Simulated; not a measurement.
# Where Hf_i (6-fold void) puts its levels in the gap of HfO2 (P2_1/c), part 2 of 2

Charge states of Hf_i (6-fold void) in HfO2 (P2_1/c), set against the band edges. Model: a cell of 96 host atoms with 1 Hf put in.

Place-levels on r2SCAN runs: charge-transition levels and formation energies with image-charge correction and potential alignment at the atomic sites; PAW set soft_1.

So far: Starting point; The runs of each charge state; Levels against the band edges, r2SCAN.

**3. Levels against the band edges, r2SCAN (continued)**

Levels between the charges placed, in eV above the valence top:

```
        gap (eV)  (+4/+3)  (+3/+2)  (+2/+1)  (+1/0)
r2SCAN      4.60     2.59     3.27     3.49    3.95
```

Corrections by state:

```
charge  moment (μB)  image terms and alignment (eV)  band filling (eV)                                  ε used  over the lowest of its charge, as the program ranks them, band filling apart (eV)
    +4          0.0                           3.031                  -  principal values (14.94, 18.84, 20.97)                                                                              0.000
    +3          1.0                           1.997                  -  principal values (14.94, 18.84, 20.97)                                                                              0.000
    +2          0.0                           1.191                  -  principal values (14.94, 18.84, 20.97)                                                                              0.000
    +1          1.0                           0.484                  -  principal values (14.94, 18.84, 20.97)                                                                              0.000
     0          0.0                           0.000                  -                                       -                                                                              0.000
```

The charged structures listed were also run neutral, and place-levels reads from each pair, by the potential or the spins, how wide the charge is by which they differ; that can be the carrier of either run.

```
charge  rms radius (Å)  spread where it is widest against the cell (Å)  wide from (Å)  reading
    +4             4.3                                            2.57           1.81     wide
    +3             2.5                                            1.68           1.81   narrow
    +2             4.5                                            2.84           1.75     wide
    +1             2.7                                            1.86           1.75     wide
```

The neutral runs of these pairs need not share the spin of the lowest neutral state, and very wide values only mean spread over the cell.

From the program's caveats on the states, each cut to its opening words:

- charge +4: it parts from the run at its places by a charge that spreads by about 2.6 Å along one vector (1.8 Å or more is wide), by its potential at epsilon [[5.04, 0, [...]
- charge +4: its alignment with the host at atomic sites is doubtful: the mean over the far sites moves by +0.0627 eV from their farther parts to their nearer, more than [...]
- charge +3 (1 μB): it parts from the run that its charge is read beside by 3 carriers, of which the mean alone is read, by the spins about the atoms: that is narrow, but one of [...]
- charge +3 (1 μB): its alignment with the host at atomic sites is doubtful: the mean over the far sites moves by +0.0554 eV from their farther parts to their nearer, more than [...]
- charge +3 (1 μB), +1 (1 μB): flagged: stability check not made
- charge +2: it parts from the run at its places by a charge that spreads by about 2.8 Å along one vector (1.7 Å or more is wide), by its potential at epsilon [[5.04, 0, [...]
- charge +2: its displacements don't fall off away from the defect: farther atoms stand 0.034 Å off the host's places
- charge +1 (1 μB): it parts from the run at its places by a charge that spreads by about 1.9 Å along one vector (1.7 Å or more is wide), by the spins about the atoms, where the [...]

Chemical potentials of the elements' reference phases, run alike. Formation energies (elemental references), with the Fermi level at the valence top and at the conduction bottom (gap 4.60 eV):

```
charge  at valence top (eV)  at conduction bottom (eV)  correction included (eV)
    +4                -7.71                      10.67                      3.03
    +3                -5.12                       8.67                      2.00
    +2                -1.84                       7.35                      1.19
    +1                 1.65                       6.24                      0.48
     0                 5.60                       5.60                      0.00
```

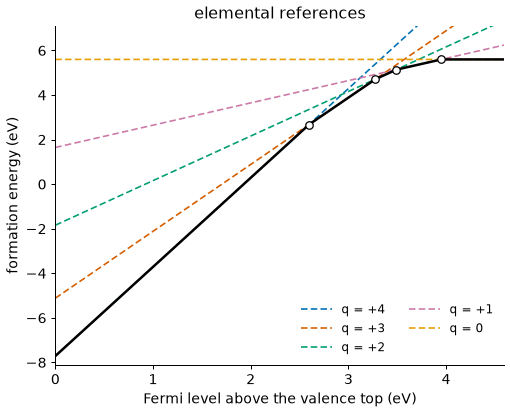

Formation energy against Fermi level; the thick line follows the lowest charge state and circles mark the transition levels.

The charge transition levels (eV, zero at the valence-band top of the host):

```
                    conduction bottom  valence top
Hf_i (6-fold void)               4.60         0.00
```

```
                      level  energy (eV)
Hf_i (6-fold void)  (+4/+3)         2.59
Hf_i (6-fold void)  (+3/+2)         3.27
Hf_i (6-fold void)  (+2/+1)         3.49
Hf_i (6-fold void)   (+1/0)         3.95
```

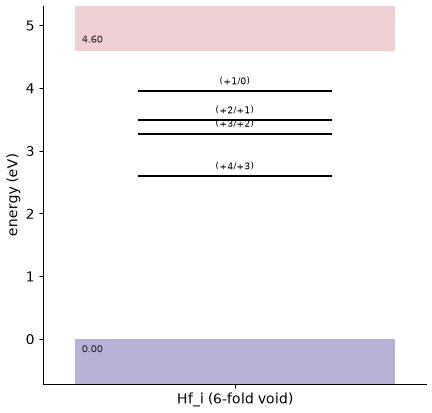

Charge transition levels. Shaded: valence and conduction bands.

**4. Effect of the sampling**

The relaxations' own energies give the levels at their sampling, for comparison.

File levels.relax_mesh.yaml:

```yaml
host:
  run: host.relax.run
  levels_from: { run: edges.relax.run }
states: [q0.relax.run, qp1_M1.relax.run, qp2.relax.run, qp3_M1.relax.run, qp4.relax.run]
chemical_potentials:
  Hf:
    energy: -15733.791958
    dataset: "<sha256 of the dataset>"
```

Started as:

```
$ dft place-levels levels.relax_mesh.yaml -- --threads 5 --pin off --max-ram 37683MiB
```

The program printed:

```text
(+4/+3) 2.594 eV above the valence edge, 2.001 eV under the conduction edge
(+3/+2) 3.268 eV above the valence edge, 1.327 eV under the conduction edge
(+2/+1) 3.492 eV above the valence edge, 1.103 eV under the conduction edge
(+1/0) 3.963 eV above the valence edge, 0.633 eV under the conduction edge
formation energy of charge +4: -7.706 eV with the Fermi level at the valence edge
formation energy of charge +3: -5.111 eV with the Fermi level at the valence edge
formation energy of charge +2: -1.843 eV with the Fermi level at the valence edge
formation energy of charge +1: +1.649 eV with the Fermi level at the valence edge
formation energy of charge 0: +5.612 eV with the Fermi level at the valence edge
  edges by r2scan of host.levels_from (edges.relax.run), its mesh sampled to repeats of 30.69 Å (the valence edge +0.096 eV and the conduction edge -0.182 eV from those of the host's own run), gap 4.596 eV; the host is sampled to repeats of 14.56 Å
[... the lines on each state left out ...]
```

Run time: 0.22 s. Hardware: 5 threads of AMD EPYC 7R13 (Zen 3), shared host.

Levels between neighbouring charges, in eV above the valence top:

```
                        gap (eV)  (+4/+3)  (+3/+2)  (+2/+1)  (+1/0)
one point at (¼, ¼, ¼)      4.60     2.59     3.27     3.49    3.96
  a 2×2×2 shifted mesh      4.60     2.59     3.27     3.49    3.95
```

Going from one point at (¼, ¼, ¼) to a 2×2×2 shifted mesh moves the levels that carry no band-filling term by up to 0.01 eV and formation energies against the elements by up to 0.01 eV.

**5. Summary of results**

```json
{
 "gap of the host": "4.60 eV (r2SCAN)",
 "level (plus 4/plus 3)": "2.59 eV above the valence top",
 "level (plus 3/plus 2)": "3.27 eV above the valence top",
 "level (plus 2/plus 1)": "3.49 eV above the valence top",
 "level (plus 1/0)": "3.95 eV above the valence top",
 "lowest of the charges placed, just above the valence top (0.02 eV)": "+4",
 "lowest of the charges placed, just below the conduction bottom (0.02 eV)": "0",
 "lowest formation energy at mid-gap of the charges run, elemental references": "1.48 eV"
}
```

In words: Of the charges placed (0, +1, +2, +3 and +4), the lowest changes at 2.59 eV (+4/+3), 3.27 eV (+3/+2), 3.49 eV (+2/+1) and 3.95 eV (+1/0) above the valence top, in a gap of 4.60 eV. Charges above +4 and below 0 were not placed, so these runs say nothing of levels that involve them. States placed: +4 at 0 μB; +3 at 1 μB; +2 at 0 μB; +1 at 1 μB; 0 at 0 μB. Other spin states or structures, where not listed, weren't placed. Corrections reach 3.0 eV, so the cell is small for these charges and their levels are rough. Going from one point at (¼, ¼, ¼) to a 2×2×2 shifted mesh moves the levels that carry no band-filling term by up to 0.01 eV and formation energies against the elements by up to 0.01 eV. The program doubts the alignment of potentials for at least one state, a sign that the cell is small. Keep in mind: r2SCAN makes the gap too small and tends to spread out bound carriers; where a gas molecule sets a chemical potential or the host's formation energy, its binding is uncorrected; spin–orbit coupling, which can matter with heavy atoms, is left out.

[Logs are printed without paths, hosts, clocks, repeated set-up lines and the standing remarks that a program may print on its own settings, such as how far it seeks lower states.]

[Hosts, paths, dates, database ids (printed as entryN), source tags and the programs' standing remarks are cut or masked in the printed files.]

[Where a table of states has a column of steps, it counts the stored structures, which are thinned; the runs took as many ionic steps or more.]

[A defect's name tells the site on which it was built; relaxed atoms can leave that site.]

[For some hosts the program warned that the k-mesh of the response run may be too coarse for force constants and the static dielectric constant; such warnings are not shown here.]
